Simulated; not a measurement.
# ε₂ of HfSiO₄ by LDA, PBE and r²SCAN

Hafnon (HfSiO₄), space group I4₁/amd (No. 141), with a = 6.572 Å and c = 5.963 Å. The same cell was run with LDA, PBE and r²SCAN on 6 × 6 × 6 k-points, from independent transitions between the bands. The plot shows ε₂ for a field across the optic axis.

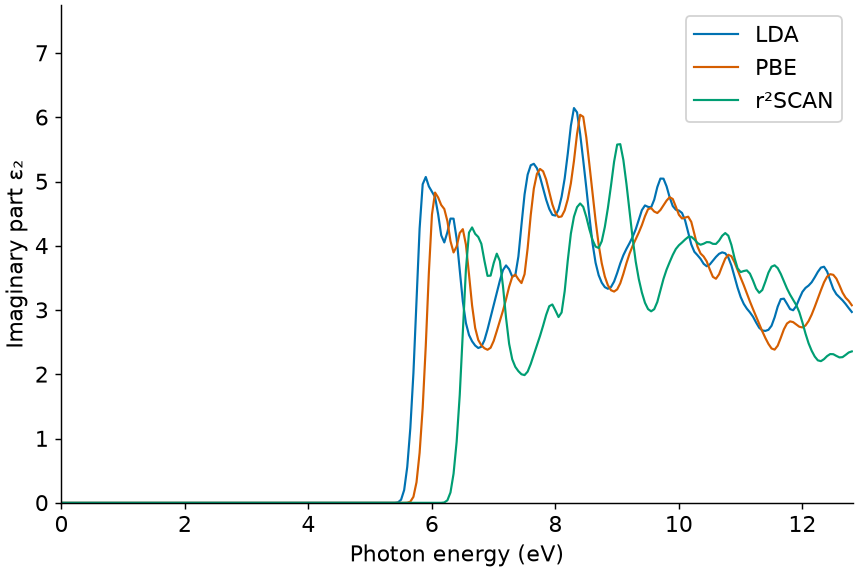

| functional | smallest vertical gap (eV) | ε∞, field across the optic axis |
| --- | --- | --- |
| LDA | 5.64 | 4.10 |
| PBE | 5.82 | 3.98 |
| r²SCAN | 6.39 | 3.66 |

r²SCAN opens the widest vertical gap, 6.39 eV, 0.75 eV more than LDA, and has the lowest ε∞. Small bumps can be left over from the k-mesh. Excitons are missing, so measured absorption is stronger near its onset. Local fields are left out. With LDA the smallest gap of all, 5.27 eV on the mesh, is indirect; the weak absorption that sets in there needs phonons and is missing here. All of these functionals as a rule give too small a gap. Spin–orbit coupling, sizeable for Hf, isn't included.

Values given without a source come from calculations.

Measured cost of the runs behind these results (SCF and optical response, HfSiO4, 12 atoms, k-mesh 5×5×5, dense mesh 6×6×6), all on 4 threads of Intel Xeon Platinum 8375C at 2.90GHz (Ice Lake), shared host:

| level | cutoff | wall time |
| --- | --- | --- |
| PBE | 420 eV | 43 s |
| LDA | 420 eV | 44 s |
| r2SCAN | 500 eV | 78 s |
